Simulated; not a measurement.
# CHBrF2: a spread of methods and bases

How do the results and run time of CHBrF2 respond when the settings are drawn wide?

Method: the settings change from run to run; program: unnamed code, Gaussian basis.

## 1. The relaxed structure

An earlier PBE0-D4 in a triple-zeta def2 set relaxation fixed the geometry.

5 atoms, charge 0, spin multiplicity 1.

Atoms are counted from 1 here; the program's logs count them from 0.

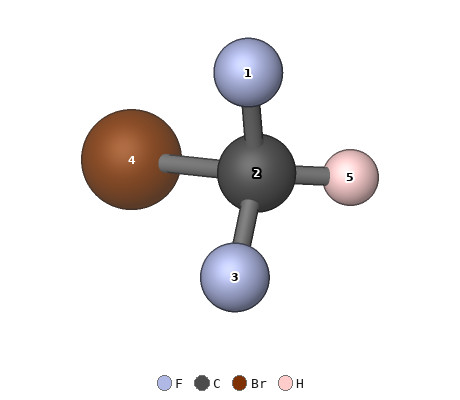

The geometry (fluorine light blue, carbon dark grey, bromine brown, hydrogen pink); atoms are numbered from 1 in the order of the file.

## 2. r2SCAN50/cc-pVDZ

Set apart from the defaults: multiplicity 3, D4 dispersion.

The input, in.yaml:

```yaml
crystal:
  periodic: [false, false, false]
  atoms:
    - {symbol: F, position_ang: [0.184843, -0.638789, 1.192701]}
    - {symbol: C, position_ang: [0.151785, 0.004514, 0.026641]}
    - {symbol: F, position_ang: [0.717377, -0.768461, -0.899232]}
    - {symbol: Br, position_ang: [-1.685534, 0.375154, -0.464051]}
    - {symbol: H, position_ang: [0.681530, 0.953982, 0.102642]}
basis:
  gaussian: {orbitals: cc-pVDZ}
magnetization: {spin_polarized: true, initial_magnetization: 2}
hamiltonian: {xc: {name: r2SCAN50}, dispersion: d4}
output: {forces: true}
```

Command:

```bash
> dft run in.yaml --threads 4 --pin off --events-out ev --progress --plain --max-ram 10444MiB
```

Standard output (excerpt; [...] marks lines left out):

```text
Functional definition: r2SCAN50
  name "r2SCAN50"
  cite "Bursch, Neugebauer, Ehlert & Grimme, J. Chem. Phys. 156, 134105 (2022) doi:10.1063/5.0086040"
  cite "Furness, Kaplan, Ning, Perdew & Sun, J. Phys. Chem. Lett. 11, 8208 (2020) doi:10.1021/acs.jpclett.0c02405"
  cite "Furness, Kaplan, Ning, Perdew & Sun, J. Phys. Chem. Lett. 11, 9248 (2020) doi:10.1021/acs.jpclett.0c03077"
  parent r2scan
[...]
749 factors; integrals over basis functions are off by at most 1.2e-3 eV
[...]
mean field -76521.72508972 eV, -2812.1215287589 hartree, gradient 4.2e-9 eV, S^2 2.008369; 3 other end points of the search recorded, 0 dependent functions left out
[...]
reference -76521.72509315 eV, -2812.1215288850 hartree; 31, 29 occupied and 43, 45 virtual orbitals, 749 factors
Total energy: -76521.74897476 eV, -2812.1224065182 hartree
Atom 0 at     0.184843    -0.638789     1.192701 Å, force     0.108044    -0.309735     0.510998 eV/Å
Atom 1 at     0.151785     0.004514     0.026641 Å, force     6.970251    -1.239714     1.851231 eV/Å
Atom 2 at     0.717377    -0.768461    -0.899232 Å, force     0.329246    -0.363598    -0.357942 eV/Å
Atom 3 at    -1.685534     0.375154    -0.464051 Å, force    -7.739388     1.552552    -2.066418 eV/Å
Atom 4 at     0.681530     0.953982     0.102642 Å, force     0.331848     0.360495     0.062131 eV/Å
Dipole moment:    -0.180415     0.313946    -0.065388 e Å
```

Wall time 14 s (4 threads of Arm Neoverse V1, shared host); peak memory 0.29 GiB.

Largest force 8.160 eV/Å, dipole 1.77 D, ⟨S²⟩ 2.008.

## 3. wB97/pcseg-2

Options: charge +1, multiplicity 2, restricted open-shell orbitals.

Changes to in.yaml since step 2:

```diff
@@ -9,5 +9,6 @@
 basis:
-  gaussian: {orbitals: cc-pVDZ}
-magnetization: {spin_polarized: true, initial_magnetization: 2}
-hamiltonian: {xc: {name: r2SCAN50}, dispersion: d4}
+  gaussian: {orbitals: pcseg-2}
+total_charge: 1
+magnetization: {spin_polarized: false, initial_magnetization: 1}
+hamiltonian: {xc: {name: wB97}}
 output: {forces: true}
```

Same command.

Standard output (excerpt; [...] marks lines left out):

```text
Functional definition: wB97
  name "wB97"
  cite "Chai & Head-Gordon, J. Chem. Phys. 128, 084106 (2008) doi:10.1063/1.2834918"
  cite "Becke, J. Chem. Phys. 107, 8554 (1997) doi:10.1063/1.475007"
[...]
  # The coefficients of nought are those of the uniform gas.
[...]
      + integral(e_c_pw_opposite_spin*poly(b97_u_opposite, 1, cos1, cos2, cos3, cos4))
891 factors; their error is unknown
235 factors; integrals over basis functions are off by at most 1.5e-4 eV
[...]
mean field -76528.84201461 eV, -2812.3830709248 hartree, gradient 7.3e-6 eV, S^2 0.750000; 6 other end points of the search recorded, 0 dependent functions left out
[...]
reference -76528.84200785 eV, -2812.3830706764 hartree; 30, 29 occupied and 117, 118 virtual orbitals, 891 factors
Total energy: -76528.84200785 eV, -2812.3830706764 hartree
Atom 0 at     0.184843    -0.638789     1.192701 Å, force    -0.508330     0.472924    -0.564364 eV/Å
Atom 1 at     0.151785     0.004514     0.026641 Å, force     2.610802    -1.833097     0.778248 eV/Å
Atom 2 at     0.717377    -0.768461    -0.899232 Å, force    -0.701590     0.519983     0.194813 eV/Å
Atom 3 at    -1.685534     0.375154    -0.464051 Å, force    -1.073316     0.251082    -0.288793 eV/Å
Atom 4 at     0.681530     0.953982     0.102642 Å, force    -0.327566     0.589108    -0.119904 eV/Å
Dipole moment:    -0.256045     0.493360    -0.095762 e Å
```

Run time: 36 s. Hardware: 4 threads of Arm Neoverse V1, shared host; peak memory 0.48 GiB.

Largest force 3.284 eV/Å.

## 4. PBE0/cc-pVTZ

Options: density fitting with cc-pVTZ-jkfit, D3(BJ) dispersion.

Changes to in.yaml since step 3:

```diff
@@ -9,6 +9,3 @@
 basis:
-  gaussian: {orbitals: pcseg-2}
-total_charge: 1
-magnetization: {spin_polarized: false, initial_magnetization: 1}
-hamiltonian: {xc: {name: wB97}}
-output: {forces: true}
+  gaussian: {orbitals: cc-pVTZ, fitting: {mean_field: cc-pVTZ-jkfit}}
+hamiltonian: {xc: {name: PBE0}, dispersion: d3bj}
```

Launched as before.

Standard output:

```text
Functional definition: PBE0
  name "PBE0"
  cite "Adamo & Barone, J. Chem. Phys. 110, 6158 (1999) doi:10.1063/1.478522"
  cite "Perdew, Burke & Ernzerhof, Phys. Rev. Lett. 77, 3865 (1996) doi:10.1103/PhysRevLett.77.3865"
  parent pbe
  parameter a = 0.25
  parameter kappa = 0.804
  parameter beta = 0.06672455060314922
  exchange = (1 - a)*pbe_x(kappa = kappa, mu = beta*pi^2/3) + a*exact_x
  correlation = pbe_c(beta = beta)
474 factors; integrals over basis functions are off by at most 8.3e-1 eV
mean field evaluation 1: about -76521.4935 eV, gradient 2.8e1 eV
mean field evaluation 2: about -76520.8328 eV, gradient 3.6e1 eV
mean field evaluation 4: about -76522.4506 eV, gradient 9.8e-1 eV
mean field evaluation 8: about -76522.4519 eV, gradient 9.5e-3 eV
mean field -76522.45188967 eV, -2812.1482381646 hartree, gradient 7.6e-5 eV, S^2 0.000000; 0 other end points of the search recorded, 0 dependent functions left out
reference -76522.45190796 eV, -2812.1482388367 hartree; 30, 30 occupied and 117, 117 virtual orbitals, 474 factors
Total energy: -76522.51547143 eV, -2812.1505747511 hartree
```

Run time: 0.9 s. Hardware: 4 threads of Arm Neoverse V1, shared host.

## 5. rPW86-PBE/cc-pVDZ

This run has density fitting with def2-universal-jkfit, the search for lower states set to off.

Changes to in.yaml since step 4:

```diff
@@ -9,3 +9,4 @@
 basis:
-  gaussian: {orbitals: cc-pVTZ, fitting: {mean_field: cc-pVTZ-jkfit}}
-hamiltonian: {xc: {name: PBE0}, dispersion: d3bj}
+  gaussian: {orbitals: cc-pVDZ, fitting: {mean_field: def2-universal-jkfit}}
+hamiltonian: {xc: {name: rPW86-PBE}}
+scf: {lower_state_search: off}
```

Same command.

Standard output (excerpt; [...] marks lines left out):

```text
Functional definition: rPW86-PBE
  name "rPW86-PBE"
  cite "Murray, Lee & Langreth, J. Chem. Theory Comput. 5, 2754 (2009) doi:10.1021/ct900365q"
  cite "Perdew, Burke & Ernzerhof, Phys. Rev. Lett. 77, 3865 (1996) doi:10.1103/PhysRevLett.77.3865"
  parent pbe
[...]
513 factors; integrals over basis functions are off by at most 2.5e-1 eV
[...]
mean field -76566.06945992 eV, -2813.7511543063 hartree, gradient 1.8e-6 eV, S^2 0.000000; 0 other end points of the search recorded, 0 dependent functions left out
reference -76566.06952118 eV, -2813.7511565575 hartree; 30, 30 occupied and 44, 44 virtual orbitals, 513 factors
Total energy: -76566.06952118 eV, -2813.7511565575 hartree
Checks for a lower state left out: stability, starts, cluster_reference, orbital_swaps, neighbouring_geometries, increment
```

Wall time 0.65 s (4 threads of Arm Neoverse V1, shared host).

## 6. SPW92/cc-pVTZ

This run has a grid of angular degree 47.

Changes to in.yaml since step 5:

```diff
@@ -9,4 +9,4 @@
 basis:
-  gaussian: {orbitals: cc-pVDZ, fitting: {mean_field: def2-universal-jkfit}}
-hamiltonian: {xc: {name: rPW86-PBE}}
-scf: {lower_state_search: off}
+  gaussian: {orbitals: cc-pVTZ, final_grid: {core_spheres: 20, valence_spheres: 16, degree: 47}}
+hamiltonian: {xc: {name: SPW92}}
+output: {forces: true}
```

The command is unchanged.

Standard output (excerpt; [...] marks lines left out):

```text
Functional definition: SPW92
  name "SPW92"
  cite "Dirac, Proc. Camb. Phil. Soc. 26, 376 (1930) doi:10.1017/S0305004100016108"
  cite "Slater, Phys. Rev. 81, 385 (1951) doi:10.1103/PhysRev.81.385"
  cite "Perdew & Wang, Phys. Rev. B 45, 13244 (1992) doi:10.1103/PhysRevB.45.13244"
[...]
890 factors; their error is unknown
[...]
mean field -76396.27974822 eV, -2807.5114974887 hartree, gradient 4.9e-5 eV, S^2 0.000000; 0 other end points of the search recorded, 0 dependent functions left out
[...]
reference -76396.27977158 eV, -2807.5114983471 hartree; 30, 30 occupied and 117, 117 virtual orbitals, 890 factors
Total energy: -76396.27977158 eV, -2807.5114983471 hartree
Atom 0 at     0.184843    -0.638789     1.192701 Å, force    -0.052282     0.027272    -0.076710 eV/Å
Atom 1 at     0.151785     0.004514     0.026641 Å, force    -0.042668    -0.413736     0.014784 eV/Å
Atom 2 at     0.717377    -0.768461    -0.899232 Å, force    -0.081682     0.034431     0.038783 eV/Å
Atom 3 at    -1.685534     0.375154    -0.464051 Å, force     0.025141    -0.018191     0.007528 eV/Å
Atom 4 at     0.681530     0.953982     0.102642 Å, force     0.151490     0.370225     0.015615 eV/Å
Dipole moment:     0.153176     0.227377     0.024899 e Å
```

It took 1.1 s on 4 threads of Arm Neoverse V1, shared host.

Largest force 0.416 eV/Å, dipole 1.32 D.

## 7. B2PLYP/def2-TZVPP

This run has atoms shaken by 0.03 Å, relativity set to none.

The input, in.yaml:

```yaml
crystal:
  periodic: [false, false, false]
  atoms:
    - {symbol: F, position_ang: [0.180286, -0.689581, 1.194797]}
    - {symbol: C, position_ang: [0.166236, -0.011033, 0.031316]}
    - {symbol: F, position_ang: [0.735432, -0.734601, -0.910658]}
    - {symbol: Br, position_ang: [-1.683670, 0.379039, -0.453758]}
    - {symbol: H, position_ang: [0.709315, 0.951642, 0.114252]}
basis:
  gaussian: {orbitals: def2-TZVPP}
hamiltonian: {xc: {name: B2PLYP}, pseudopotentials: {relativity: none}}
```

Launched as before.

Standard output (excerpt; [...] marks lines left out):

```text
Functional definition: B2PLYP
  name "B2PLYP"
  cite "Grimme, J. Chem. Phys. 124, 034108 (2006) doi:10.1063/1.2148954"
  cite "Becke, Phys. Rev. A 38, 3098 (1988) doi:10.1103/PhysRevA.38.3098"
  cite "Lee, Yang & Parr, Phys. Rev. B 37, 785 (1988) doi:10.1103/PhysRevB.37.785"
[...]
1025 factors; integrals over basis functions are off by at most 1.0e-3 eV
[...]
mean field -76513.62980847 eV, -2811.8240326602 hartree, gradient 5.6e-6 eV, S^2 0.000000; 0 other end points of the search recorded, 0 dependent functions left out
12 core orbitals not correlated: weight in the atoms' cores, before any rotation towards them, 1.000 or more for the frozen orbitals, at most 0.000 for the correlated occupied ones
reference -76513.62992765 eV, -2811.8240370399 hartree; 18, 18 occupied and 125, 125 virtual orbitals, 1025 factors
second order -30.31256440 eV of doubles, -0.00000000 eV of singles
Total energy: -76521.81432003 eV, -2812.1248079126 hartree
```

Wall time 2.4 s (4 threads of Arm Neoverse V1, shared host); peak memory 0.3 GiB.

## 8. revPBE/STO-3G

The input, in.yaml:

```yaml
crystal:
  periodic: [false, false, false]
  atoms:
    - {symbol: F, position_ang: [0.184843, -0.638789, 1.192701]}
    - {symbol: C, position_ang: [0.151785, 0.004514, 0.026641]}
    - {symbol: F, position_ang: [0.717377, -0.768461, -0.899232]}
    - {symbol: Br, position_ang: [-1.685534, 0.375154, -0.464051]}
    - {symbol: H, position_ang: [0.681530, 0.953982, 0.102642]}
basis:
  gaussian: {orbitals: STO-3G}
hamiltonian: {xc: {name: revPBE}}
```

Same command.

Standard output:

```text
Functional definition: revPBE
  name "revPBE"
  cite "Zhang & Yang, Phys. Rev. Lett. 80, 890 (1998) doi:10.1103/PhysRevLett.80.890"
  cite "Perdew, Burke & Ernzerhof, Phys. Rev. Lett. 77, 3865 (1996) doi:10.1103/PhysRevLett.77.3865"
  parameter kappa = 1.245
  parameter beta = 0.06672455060314922
  exchange = pbe_x(kappa = kappa, mu = beta*pi^2/3)
  correlation = pbe_c(beta = beta)
416 factors; integrals over basis functions are off by at most 2.8e-5 eV
mean field evaluation 1: about -75665.4988 eV, gradient 2.3e1 eV
mean field evaluation 2: about -75663.5145 eV, gradient 3.5e1 eV
mean field evaluation 4: about -75667.2027 eV, gradient 3.9e-1 eV
mean field evaluation 8: about -75667.1570 eV, gradient 3.2e-3 eV
mean field -75667.15704433 eV, -2780.7167323381 hartree, gradient 2.7e-5 eV, S^2 0.000000; 0 other end points of the search recorded, 0 dependent functions left out
reference -75667.15705779 eV, -2780.7167328325 hartree; 30, 30 occupied and 4, 4 virtual orbitals, 416 factors
Total energy: -75667.15705779 eV, -2780.7167328325 hartree
```

Wall time 0.25 s (4 threads of Arm Neoverse V1, shared host).

## 9. CAM-B3LYP/aug-cc-pVTZ

This run has atoms shaken by 0.03 Å, density fitting with cc-pVTZ-jkfit, D3(BJ) dispersion.

The input, in.yaml:

```yaml
crystal:
  periodic: [false, false, false]
  atoms:
    - {symbol: F, position_ang: [0.186246, -0.627098, 1.176137]}
    - {symbol: C, position_ang: [0.193970, -0.031812, 0.026178]}
    - {symbol: F, position_ang: [0.652583, -0.723599, -0.872035]}
    - {symbol: Br, position_ang: [-1.708913, 0.415481, -0.437520]}
    - {symbol: H, position_ang: [0.717857, 0.941961, 0.080896]}
basis:
  gaussian: {orbitals: aug-cc-pVTZ, fitting: {mean_field: cc-pVTZ-jkfit}}
hamiltonian: {xc: {name: CAM-B3LYP}, dispersion: d3bj}
output: {forces: true}
```

Launched as before.

Standard output (excerpt; [...] marks lines left out):

```text
Functional definition: CAM-B3LYP
  name "CAM-B3LYP"
  cite "Yanai, Tew & Handy, Chem. Phys. Lett. 393, 51 (2004) doi:10.1016/j.cplett.2004.06.011"
  cite "Iikura, Tsuneda, Yanai & Hirao, J. Chem. Phys. 115, 3540 (2001) doi:10.1063/1.1383587"
  cite "Becke, Phys. Rev. A 38, 3098 (1988) doi:10.1103/PhysRevA.38.3098"
  cite "Lee, Yang & Parr, Phys. Rev. B 37, 785 (1988) doi:10.1103/PhysRevB.37.785"
  cite "Vosko, Wilk & Nusair, Can. J. Phys. 58, 1200 (1980) doi:10.1139/p80-159"
[...]
  # Exact exchange under (alpha + beta erf(omega r))/r, Becke's under what is left of 1/r.
[...]
474 factors; integrals over basis functions are off by at most 8.3e-1 eV
474 factors; integrals over basis functions are off by at most 5.2e-3 eV
[...]
mean field -76538.39868497 eV, -2812.7342720828 hartree, gradient 3.1e-5 eV, S^2 0.000000; 0 other end points of the search recorded, 0 dependent functions left out
[...]
reference -76538.39880203 eV, -2812.7342763845 hartree; 30, 30 occupied and 190, 190 virtual orbitals, 474 factors
Total energy: -76538.45637398 eV, -2812.7363921146 hartree
Atom 0 at     0.186246    -0.627098     1.176137 Å, force     0.209749    -1.106068     1.595283 eV/Å
Atom 1 at     0.193970    -0.031812     0.026178 Å, force    -2.436969     5.303376     2.138399 eV/Å
Atom 2 at     0.652583    -0.723599    -0.872035 Å, force     2.347420    -3.800771    -4.058082 eV/Å
Atom 3 at    -1.708913     0.415481    -0.437520 Å, force     0.202638     0.012456     0.113503 eV/Å
Atom 4 at     0.717857     0.941961     0.080896 Å, force    -0.322837    -0.408993     0.210896 eV/Å
Dipole moment:     0.308820     0.144354     0.001217 e Å
```

Run time: 3 s. Hardware: 4 threads of Arm Neoverse V1, shared host; peak memory 0.53 GiB.

Largest force 6.216 eV/Å, dipole 1.64 D.

## 10. PBE0-DH/6-31G*

Set apart from the defaults: high accuracy.

The input, in.yaml:

```yaml
crystal:
  periodic: [false, false, false]
  atoms:
    - {symbol: F, position_ang: [0.184843, -0.638789, 1.192701]}
    - {symbol: C, position_ang: [0.151785, 0.004514, 0.026641]}
    - {symbol: F, position_ang: [0.717377, -0.768461, -0.899232]}
    - {symbol: Br, position_ang: [-1.685534, 0.375154, -0.464051]}
    - {symbol: H, position_ang: [0.681530, 0.953982, 0.102642]}
basis:
  gaussian: {orbitals: "6-31G*"}
hamiltonian: {xc: {name: PBE0-DH}}
accuracy: high
```

Launched as before.

Standard output (excerpt; [...] marks lines left out):

```text
Functional definition: PBE0-DH
  name "PBE0-DH"
  cite "Brémond & Adamo, J. Chem. Phys. 135, 024106 (2011) doi:10.1063/1.3604569"
  cite "Perdew, Burke & Ernzerhof, Phys. Rev. Lett. 77, 3865 (1996) doi:10.1103/PhysRevLett.77.3865"
[...]
1601 factors; integrals over basis functions are off by at most 4.4e-9 eV
[...]
mean field -76504.10740460 eV, -2811.4740907725 hartree, gradient 2.1e-8 eV, S^2 0.000000; 0 other end points of the search recorded, 0 dependent functions left out
12 core orbitals not correlated: weight in the atoms' cores, before any rotation towards them, 1.000 or more for the frozen orbitals, at most 0.000 for the correlated occupied ones
reference -76504.10740557 eV, -2811.4740908081 hartree; 18, 18 occupied and 52, 52 virtual orbitals, 1601 factors
second order -24.05697851 eV of doubles, -0.00000000 eV of singles
Total energy: -76507.11452788 eV, -2811.5846005148 hartree
```

Run time: 2.6 s. Hardware: 4 threads of Arm Neoverse V1, shared host; peak memory 0.26 GiB.

## 11. The runs in one table

| level | charge | multiplicity | geometry | functions | energy (eV) | time |
| --- | --- | --- | --- | --- | --- | --- |
| r2SCAN50/cc-pVDZ | 0 | 3 | relaxed | 74 | -76521.749 | 14 s |
| wB97/pcseg-2 | 1 | 2 | relaxed | 147 | -76528.842 | 36 s |
| PBE0/cc-pVTZ | 0 | 1 | relaxed | 147 | -76522.515 | 0.9 s |
| rPW86-PBE/cc-pVDZ | 0 | 1 | relaxed | 74 | -76566.070 | 0.65 s |
| SPW92/cc-pVTZ | 0 | 1 | relaxed | 147 | -76396.280 | 1.1 s |
| B2PLYP/def2-TZVPP | 0 | 1 | shaken | 155 | -76521.814 | 2.4 s |
| revPBE/STO-3G | 0 | 1 | relaxed | 34 | -75667.157 | 0.25 s |
| CAM-B3LYP/aug-cc-pVTZ | 0 | 1 | shaken | 220 | -76538.456 | 3 s |
| PBE0-DH/6-31G* | 0 | 1 | relaxed | 82 | -76507.115 | 2.6 s |

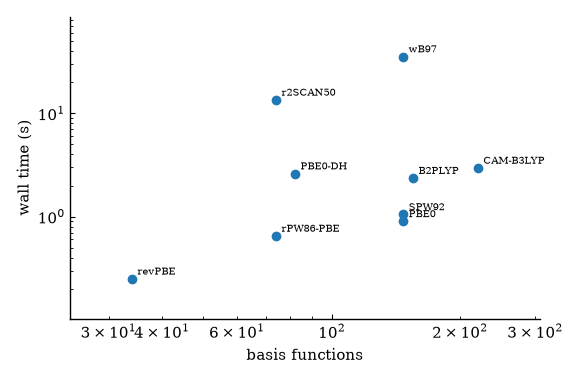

Wall time against the number of basis functions (shared host).

## 12. Outcome

| quantity | value |
| --- | --- |
| runs | 9 |
| quickest | revPBE/STO-3G, 0.25 s |
| slowest | wB97/pcseg-2, 36 s |
| spread of total energies, same state and geometry | 898.9 eV |

**Reading.** wB97/pcseg-2 took 142 times as long as revPBE/STO-3G. The jobs differ in tasks and options as well as level. The totals spread over 899 eV; they can't be compared across methods or bases. At the PBE0-D4/def2-TZVP geometry and in the same state, runs without warnings or point charges leave forces up to 0.42 eV/Å (SPW92/cc-pVTZ), against 6.2 eV/Å where the atoms were moved.
